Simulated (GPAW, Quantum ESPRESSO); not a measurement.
The O K edge of atom 1 in Li2O (Fm-3m), with 8 Li at 2.00 Å (cubic, site symmetry m-3m), was computed in 2 ways: full core hole (charged cell) and no core hole. Program and functional: Quantum ESPRESSO XSpectra, PBE, Lorentzian half width 0.3 eV up to 4 eV, rising linearly to 2.5 eV at 25 eV; cells of 3 and 18 atoms (the run without a hole in the smaller).

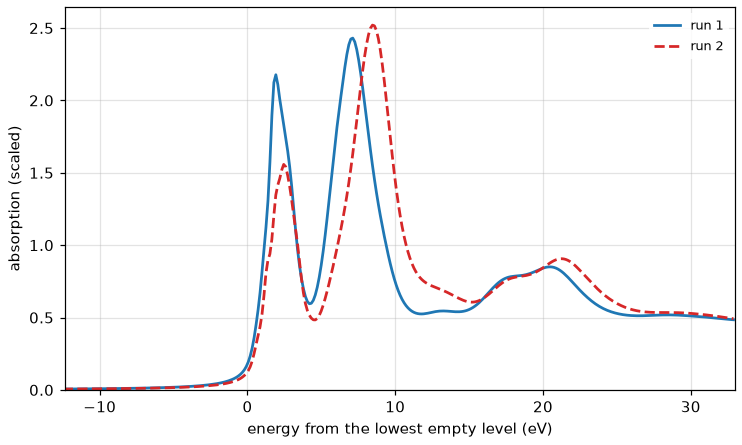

Each run is counted from its own lowest empty level or Fermi level and scaled to a mean of 1 over its first 20 eV. (XSpectra's own axis starts at xe0, in the gap; it has been shifted.)

Which run is which?

Run 1: full core hole (charged cell) (area from −2 to 6 eV 6.8, main maxima 1.9 eV (2.18), 7.1 eV (2.43) and 20.5 eV (0.85)). Run 2: no core hole (area from −2 to 6 eV 5.0, main maxima 2.5 eV (1.56), 8.5 eV (2.52) and 21.3 eV (0.91)). With each curve scaled to its own mean, the area from −2 to 6 eV with the hole is 6.8 against 5.0, and the centre of weight from −1 to 20 eV moves by -0.8 eV: the hole pulls the absorber's empty states down.

Measured cost of this study's runs, whether or not they are used above (PBE, Li2O, cutoff 50 Ry), on shared hosts:

| program | run | atoms | k-mesh | core hole | hardware | wall time |
| --- | --- | --- | --- | --- | --- | --- |
| Quantum ESPRESSO's pw.x | SCF | 3 | 10×10×10 | – | 4 MPI ranks of Arm Neoverse V1 | 5.3 s |
| Quantum ESPRESSO's xspectra.x | a stored spectrum broadened anew | 3 | 8×8×8 | – | 1 thread of Arm Neoverse V1 | 4.2 s |
| Quantum ESPRESSO's pw.x | SCF | 18 | 4×4×4 | FCH | 4 MPI ranks of Arm Neoverse V1 | 79 s |
| Quantum ESPRESSO's xspectra.x | a stored spectrum broadened anew | 18 | 5×4×5 | FCH | 1 thread of Arm Neoverse V1 | 3.6 s |

Each time is that of one step. Some steps read the files of earlier runs, which need not all be listed here.

[Hosts, paths, dates, database ids (printed as entryN), source tags and the programs' standing remarks are cut or masked in the printed files.]

[Lists of maxima count a maximum above −3 eV only where it reaches 4 % of the highest in the window and stands out from its surroundings by 2 % of it (1.5 % where it reaches 55 %); shoulders and weaker maxima are passed over, and of the rest the first, up to two pre-edge ones and the few strongest are named.]

[This study's Quantum ESPRESSO runs used version 7.5.]
